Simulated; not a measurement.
## Preparing TiO2 (I4_1/amd) as a host crystal

Before any defect goes in: TiO2 (I4_1/amd) at rest, and how it screens a charge.

Program: an electronic-structure code. Level of theory: plane-wave PAW DFT, r2SCAN; relaxation of the host's cell and atoms; PAW set soft_1, in the first sound run; inputs show where later runs differ. Results are calculated unless marked as measured.

**Measured values to reproduce.**

For TiO2, anatase (single crystal, quoted from earlier work), “Preparation of hydrogen, fluorine and chlorine doped and co-doped titanium dioxide photocatalysts: a theoretical and experimental approach” (2021, pmc:7952686) quotes earlier work: lattice constant a (a = b, tetragonal cell) 3.782 Å [literature value quoted in the paper's theory part]; lattice constant c (c, tetragonal cell) 9.502 Å [literature value quoted in the paper's theory part].

For TiO2, anatase (commercial powder, mean particle diameter 126 nm, hand pressed, 300 K), “Part I: determination of a structure/property transformation mechanism responsible for changes in the point of zero change of anatase titania with decreasing particle size” (2024, pmc:11477903) gives, by UV-VIS-NIR reflection spectroscopy: band gap (indirect optical gap from reflection cut-off wavelength, 126 nm …) 3.293 eV [Gap from reflection cut-off wavelength, not a Tauc fit; hand-pressed powder; same powder …].

This is a report of a sequence of runs, with most program output left out.

## Step 1: Set-up

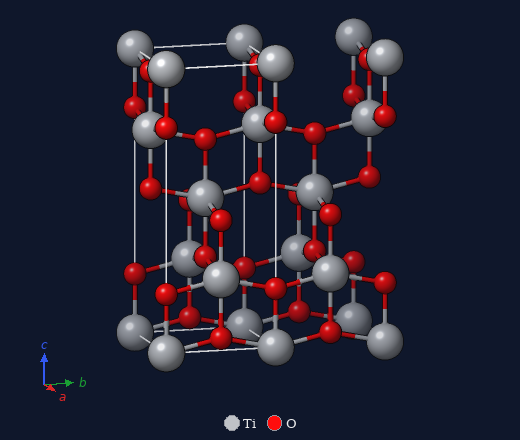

The cell as given, slightly off an axis (titanium light grey, oxygen red). 1×2×1 cells are drawn. This picture shows the conventional cell, with its axes. Some periodic images of atoms are drawn too.

## Step 2: Host cell relaxation

Cell and atoms are relaxed together, until forces and stress fall under their thresholds.

The input, cell/input.yaml:

```yaml
crystal:
  lattice:
    - [-1.8912698, 1.8912698, 4.8075108]
    - [1.8912698, -1.8912698, 4.8075108]
    - [1.8912698, 1.8912698, -4.8075108]
  atoms:
    - { symbol: Ti, position: [0.0, 0.0, 0.0] }
    - { symbol: Ti, position: [0.75, 0.25, 0.5] }
    - { symbol: O, position: [0.95715212, 0.45715212, 0.5] }
    - { symbol: O, position: [0.20715212, 0.20715212, 0.0] }
    - { symbol: O, position: [0.54284788, 0.04284788, 0.5] }
    - { symbol: O, position: [0.79284788, 0.79284788, 0.0] }
basis:
  ecutwfc: 500
  xc_grid: 2
hamiltonian:
  xc: r2scan
  pseudopotentials: { kind: paw, paw: { folder: soft_1 } }
kpoints:
  mp_grid: { grid: [10, 10, 10] }
scf:
  occupations: { method: fixed }
  max_iter: 100
relax:
  f_tol: 0.005
  max_steps: 60
  cell: {}
output:
  forces: true
  stress: true
checkpoint:
  write: "../cell.run"
  compress: false
  write_wavefunctions: false
  write_every: 100000
```

On the command line:

```bash
$ dft run input.yaml --threads 32 --pin off --max-ram 131891MiB --backend cuda --events-out ev --progress --plain --runs-dir out
```

It took 2.7 s on 1 × NVIDIA GB200 with 32 threads of Arm Neoverse V2, shared host; peak memory 1.1 GiB; 12 s of CPU time.

Step by step:

| step | energy less that of the first step (eV) | largest force component (eV/Å) | pressure (GPa) | volume (Å³) |
| --- | --- | --- | --- | --- |
| 1 | 0.0000 | 0.0405 | -1.14 | 68.78 |
| 2 | -0.0014 | 0.0149 | -0.33 | 68.54 |
| 3 | -0.0016 | 0.0016 | 0.01 | 68.43 |
| 4* | -0.0013 | 0.0016 | 0.01 | 68.43 |

Relaxation steps marked * repeat the geometry before them on a plane-wave basis chosen anew for their cell, so energy and pressure can jump there.

The run keeps the 16 symmetry operations that it works with, so distortions that break them were not tested.

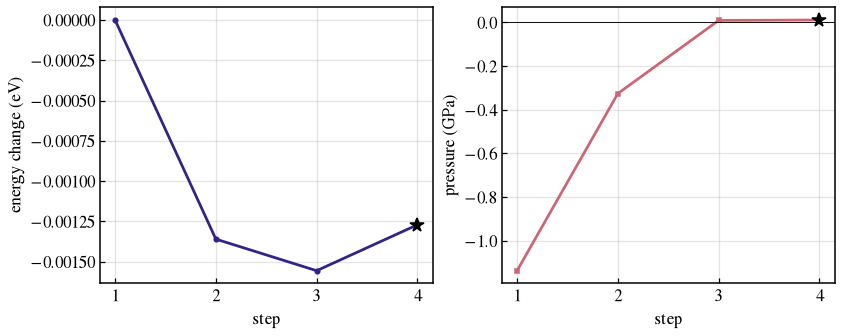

Energy and pressure along the relaxation. Stars mark steps on a basis chosen anew.

| conventional cell, symmetrised | before | after | change |
| --- | --- | --- | --- |
| a (Å) | 3.783 | 3.777 | -0.1 % |
| b (Å) | 3.783 | 3.777 | -0.1 % |
| c (Å) | 9.615 | 9.593 | -0.2 % |
| volume (Å³/atom) | 11.46 | 11.41 | -0.5 % |

Final coordinates:

```xyz
6
Lattice="-1.8886 1.8886 4.7965 1.8886 -1.8886 4.7965 1.8886 1.8886 -4.7965" Properties=species:S:1:pos:R:3 pbc="T T T"
Ti    0.0000    0.0000    0.0000
Ti    0.0000    1.8886    2.3983
O     0.0000    1.8886    4.3856
O     0.0000    0.0000    1.9873
O     0.0000    1.8886    0.4110
O     0.0000    0.0000    7.6058
```

Numbers from this step:

```yaml
pressure: 0.01111 GPa
```

The relaxation ends with a largest force component of 0.0016 eV/Å and a pressure of 0.01 GPa.

## Step 3: Dielectric tensors of the host

The response to a uniform electric field gives the electronic dielectric tensor.

This step: plane-wave PAW DFPT, PBEsol; dielectric tensors, Born charges and zone-centre modes of the host; PAW set soft_1.

The input, eps/input.yaml:

```yaml
crystal:
  lattice:
    - [-1.8886139071, 1.8886139071, 4.7965469208]
    - [1.8886139071, -1.8886139071, 4.7965469208]
    - [1.8886139071, 1.8886139071, -4.7965469208]
  atoms:
    - { symbol: Ti, position: [0.0, 0.0, 0.0] }
    - { symbol: Ti, position: [0.75, 0.25, 0.5] }
    - { symbol: O, position: [0.9571603797, 0.4571603797, 0.5] }
    - { symbol: O, position: [0.2071603797, 0.2071603797, 0.0] }
    - { symbol: O, position: [0.5428396203, 0.0428396203, 0.5] }
    - { symbol: O, position: [0.7928396203, 0.7928396203, 0.0] }
basis:
  ecutwfc: 420
hamiltonian:
  xc: pbesol
  pseudopotentials: { kind: paw, paw: { folder: soft_1 }, xc_functional: pbe }
kpoints:
  mp_grid: { grid: [9, 9, 9] }
scf:
  occupations: { method: fixed }
  max_iter: 100
phonons:
  method: dfpt
  dielectric: true
  rigid_motions: translations
```

The job ended after 14 s (1 × NVIDIA GB200 with 32 threads; peak memory 3.8 GiB; 2.8 min of CPU time).

Electronic dielectric tensor:

```
6.86 0.00 0.00
0.00 6.86 0.00
0.00 0.00 6.30
```

Static dielectric tensor:

```
65.68  0.00  0.00
 0.00 65.68  0.00
 0.00  0.00 30.22
```

The principal values of the electronic dielectric tensor are 6.30, 6.86 and 6.86. The principal values of the static dielectric tensor are 30.22, 65.68 and 65.68.

## Step 4: Defect free supercell relaxed in its symmetry

This step: plane-wave PAW DFT, r2SCAN; relaxation of the defect-free supercell in its symmetry; PAW set soft_1.

System of this step: TiO2 (I4_1/amd). The cell holds 96 atoms: 32 Ti and 64 O. Cell: a = 10.684 Å, b = 10.684 Å, c = 9.593 Å, α = 90.0°, β = 90.0°, γ = 90.0°.

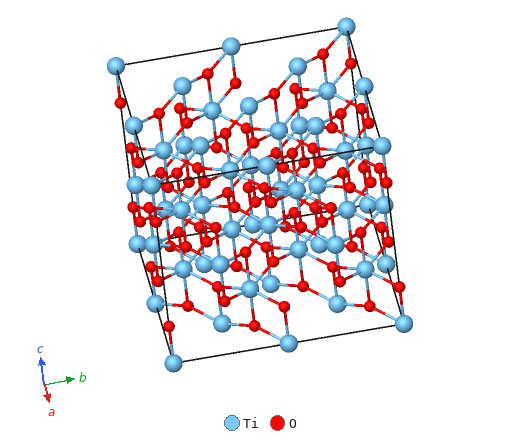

The cell of this step (titanium blue, oxygen red). Some periodic images of atoms are drawn too.

The input, pristine.symmetric/input.yaml:

```yaml
crystal:
  lattice:
    - [7.5544556283, 7.5544556283, 0.0]
    - [-7.5544556283, 7.5544556283, 0.0]
    - [0.0, 0.0, 9.5930938415]
  atoms:
    - { symbol: Ti, position: [0.0, 0.0, 0.0] }
    - { symbol: Ti, position: [0.0, 0.25, 0.5] }
    - { symbol: Ti, position: [0.25, 0.0, 0.5] }
    - { symbol: Ti, position: [0.25, 0.25, 0.0] }
    - { symbol: Ti, position: [0.125, 0.125, 0.25] }
    - { symbol: Ti, position: [0.125, 0.375, 0.75] }
    - { symbol: Ti, position: [0.375, 0.125, 0.75] }
    - { symbol: Ti, position: [0.375, 0.375, 0.25] }
    - { symbol: O, position: [0.125, 0.125, 0.4571603797] }
    - { symbol: O, position: [0.125, 0.375, 0.9571603797] }
    - { symbol: O, position: [0.375, 0.125, 0.9571603797] }
    - { symbol: O, position: [0.375, 0.375, 0.4571603797] }
    - { symbol: O, position: [0.0, 0.0, 0.2071603797] }
    - { symbol: O, position: [0.0, 0.25, 0.7071603797] }
    - { symbol: O, position: [0.25, 0.0, 0.7071603797] }
    - { symbol: O, position: [0.25, 0.25, 0.2071603797] }
    - { symbol: O, position: [0.125, 0.125, 0.0428396203] }
    - { symbol: O, position: [0.125, 0.375, 0.5428396203] }
    - { symbol: O, position: [0.375, 0.125, 0.5428396203] }
    - { symbol: O, position: [0.375, 0.375, 0.0428396203] }
    - { symbol: O, position: [0.0, 0.0, 0.7928396203] }
    - { symbol: O, position: [0.0, 0.25, 0.2928396203] }
    - { symbol: O, position: [0.25, 0.0, 0.2928396203] }
    - { symbol: O, position: [0.25, 0.25, 0.7928396203] }
    - { symbol: Ti, position: [0.0, 0.5, 0.0] }
    - { symbol: Ti, position: [0.0, 0.75, 0.5] }
    - { symbol: Ti, position: [0.25, 0.5, 0.5] }
    - { symbol: Ti, position: [0.25, 0.75, 0.0] }
    - { symbol: Ti, position: [0.125, 0.625, 0.25] }
    - { symbol: Ti, position: [0.125, 0.875, 0.75] }
[... 60 atom lines left out ...]
    - { symbol: O, position: [0.875, 0.625, 0.5428396203] }
    - { symbol: O, position: [0.875, 0.875, 0.0428396203] }
    - { symbol: O, position: [0.5, 0.5, 0.7928396203] }
    - { symbol: O, position: [0.5, 0.75, 0.2928396203] }
    - { symbol: O, position: [0.75, 0.5, 0.2928396203] }
    - { symbol: O, position: [0.75, 0.75, 0.7928396203] }
basis:
  ecutwfc: 500
  xc_grid: 2
hamiltonian:
  xc: r2scan
  pseudopotentials: { kind: paw, paw: { folder: soft_1 } }
kpoints:
  mp_grid: { grid: [1, 1, 1] }
scf:
  occupations: { method: fermi_dirac, width: 0.01 }
  max_iter: 100
  lower_state_search: "off"
output:
  forces: true
relax:
  f_tol: 0.015
  max_steps: 60
  escape_saddle: false
checkpoint:
  write: "../pristine.symmetric.run"
  compress: false
  write_wavefunctions: false
  write_every: 100000
```

The job ended after 2.3 s (1 × NVIDIA GB200 with 32 threads; peak memory 1.4 GiB; 6.1 s of CPU time).

Hardly anything moved in the relaxation; the energy changed by under 0.2 meV an atom.

## Step 5: Defect free supercell relaxed from displaced atoms

This step: plane-wave PAW DFT, r2SCAN; relaxation of the defect-free supercell from random displacements, a test of the host's stability; PAW set soft_1.

pristine.rattled/input.yaml, as its differences from pristine.symmetric/input.yaml of step 4:

```diff
@@ -59,6 +59,6 @@
   f_tol: 0.015
-  max_steps: 60
-  escape_saddle: false
+  max_steps: 120
+  random_displacement: { amplitude: 0.06, seed: 5637 }
 checkpoint:
-  write: "../pristine.symmetric.run"
+  write: "../pristine.rattled.run"
   compress: false
```

Wall time 3.9 s (1 × NVIDIA GB200 with 32 threads); peak memory 1.4 GiB.

The steps of the relaxation:

| step | energy less that of the first step (eV) | largest force component (eV/Å) |
| --- | --- | --- |
| 1 | 0.0000 | 2.7112 |
| 2 | -2.2534 | 0.9562 |
| 3 | -2.8215 | 0.0797 |
| 4 | -2.8285 | 0.0036 |
| 5 | -2.8285 | 0.0035 |

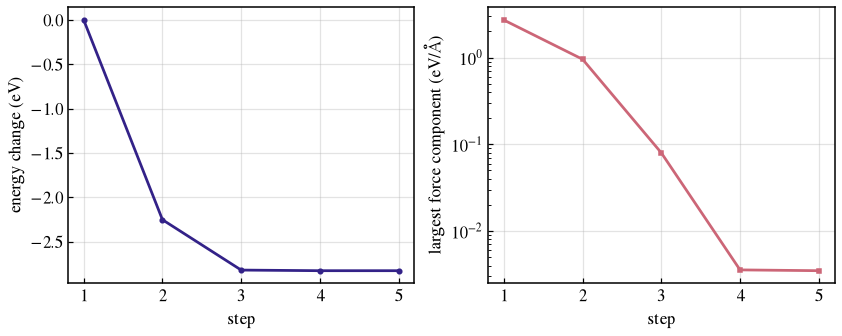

Energy and largest force along the relaxation.

The relaxation ends 29 meV an atom lower than the displaced start, with a largest force component of 0.0035 eV/Å.

## Step 6: Host on a dense mesh

This step: plane-wave PAW DFT, r2SCAN; single point of the defect-free host, a test of the k-point sampling; PAW set soft_1.

System of this step: TiO2 (I4_1/amd). The structure is tetragonal, space group I4_1/amd (No. 141). Conventional cell: a = 3.777 Å, b = 3.777 Å, c = 9.593 Å, α = 90.00°, β = 90.00°, γ = 90.00°. Nearest to Ti lie 6 O at 1.93 to 1.99 Å. Nearest to O lie 3 Ti at 1.93 to 1.99 Å. Farther neighbours and most contacts between anions are not listed.

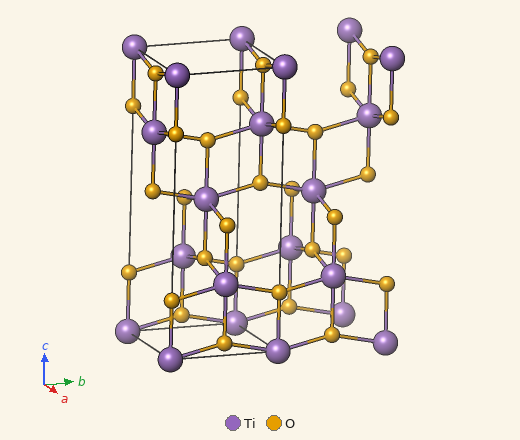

The cell of this step (titanium purple, oxygen orange). 1×2×1 conventional cells are drawn. Some periodic images of atoms are drawn too.

The input, dense/input.yaml:

```yaml
crystal:
  lattice:
    - [-1.8886139071, 1.8886139071, 4.7965469208]
    - [1.8886139071, -1.8886139071, 4.7965469208]
    - [1.8886139071, 1.8886139071, -4.7965469208]
  atoms:
    - { symbol: Ti, position: [0.0, 0.0, 0.0] }
    - { symbol: Ti, position: [0.75, 0.25, 0.5] }
    - { symbol: O, position: [0.9571603797, 0.4571603797, 0.5] }
    - { symbol: O, position: [0.2071603797, 0.2071603797, 0.0] }
    - { symbol: O, position: [0.5428396203, 0.0428396203, 0.5] }
    - { symbol: O, position: [0.7928396203, 0.7928396203, 0.0] }
basis:
  ecutwfc: 500
  xc_grid: 2
hamiltonian:
  xc: r2scan
  pseudopotentials: { kind: paw, paw: { folder: soft_1 } }
kpoints:
  mp_grid: { grid: [10, 10, 10] }
scf:
  occupations: { method: fermi_dirac, width: 0.01 }
  max_iter: 100
  lower_state_search: "off"
checkpoint:
  write: "../dense.run"
  compress: false
  write_wavefunctions: false
  write_every: 100000
```

Run time: 1.6 s. Hardware: 1 × NVIDIA GB200 with 32 threads; peak memory 1.1 GiB; 3.6 s of CPU time.

## Step 7: Defect free supercell at the zone centre

System of this step: TiO2 (I4_1/amd). The cell holds 96 atoms: 32 Ti and 64 O. Its edges and angles: a = 10.684 Å, b = 10.684 Å, c = 9.593 Å, α = 90.0°, β = 90.0°, γ = 90.0°.

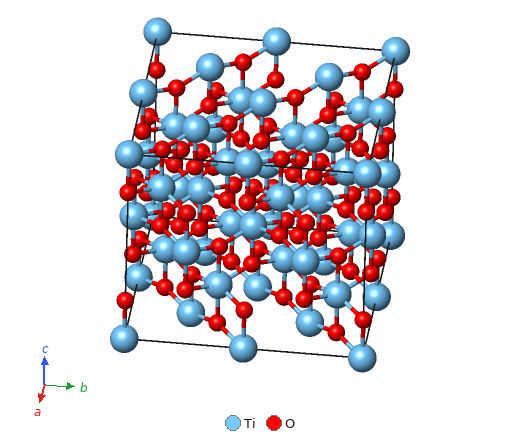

The cell of this step (titanium blue, oxygen red). Some periodic images of atoms are drawn too.

pristine.sampling_gamma/input.yaml, as its differences from pristine.rattled/input.yaml of step 5:

```diff
@@ -55,10 +55,4 @@
   lower_state_search: "off"
-output:
-  forces: true
-relax:
-  f_tol: 0.015
-  max_steps: 120
-  random_displacement: { amplitude: 0.06, seed: 5637 }
 checkpoint:
-  write: "../pristine.rattled.run"
+  write: "../pristine.sampling_gamma.run"
   compress: false
```

Elapsed: 1.6 s, on 1 × NVIDIA GB200 with 32 threads; peak memory 1.4 GiB.

## Step 8: Summary of results

* primitive cell vectors, lengths: 5.490, 5.490, 5.490 Å
* electronic dielectric constant: principal values (6.30, 6.86, 6.86)
* static dielectric constant: principal values (30.22, 65.68, 65.68)
* gap on the k-mesh of the response run (PBEsol): 2.11 eV
* supercell relaxed in its symmetry less the displaced and relaxed one: 0.000 eV
* energy an atom at the zone centre alone less that on the dense mesh: 0.004 eV

**Reading.** Step 5: The energy fell by 2.828 eV from the randomly displaced start; the atoms end within 0.005 Å of the sites as typed, once the mean shift is taken out. The displaced cell ends within 0.01 eV of the symmetric one relaxed in its symmetry, so no lower structure shows in this supercell. The k-mesh can miss the band edges, so this gap is an upper bound at this level. All at zero temperature.

Computed beside measured:

| quantity | measured | r2SCAN | PBEsol |
| --- | --- | --- | --- |
| lattice constant a (Å) | 3.782 | 3.777 (-0.1 %) | - |
| lattice constant c (Å) | 9.502 | 9.593 (+1.0 %) | - |
| band gap (gap on the k-mesh) (eV) | 3.293 | 2.55 (-0.74 eV) | 2.11 (-1.19 eV) |

Measured values from pmc:7952686 (2021) and pmc:11477903 (2024).

**Verdict.** The lattice constant a is off by -0.1 %: good agreement. The lattice constant c is off by +1.0 %: fair agreement. For the band gap, of the levels listed nearest comes r2SCAN (-0.74 eV) and farthest PBEsol (-1.19 eV). Local and semilocal functionals usually give gaps below the measured ones. The computed gap is read on a k-mesh, which can miss the band edges. An optical gap can lie under the band gap by the exciton's binding. Zero-point and thermal motion shift the measured gap. The grades are ours: good and fair within 0.7 and 1.5 % for the lattice constant a and 0.8 and 2 % for the lattice constant c. Zero-point motion and thermal expansion are not in the computed lattice constants.

[Logs are printed without paths, hosts, clocks, repeated set-up lines and the standing remarks that a program may print on its own settings, such as how far it seeks lower states.]

[Hosts, paths, dates, database ids (printed as entryN), source tags and the programs' standing remarks are cut or masked in the printed files.]

[Runs of the host that timed out are not shown.]

[For some hosts the program warned that the k-mesh of the response run may be too coarse for force constants and the static dielectric constant; such warnings are not always shown.]
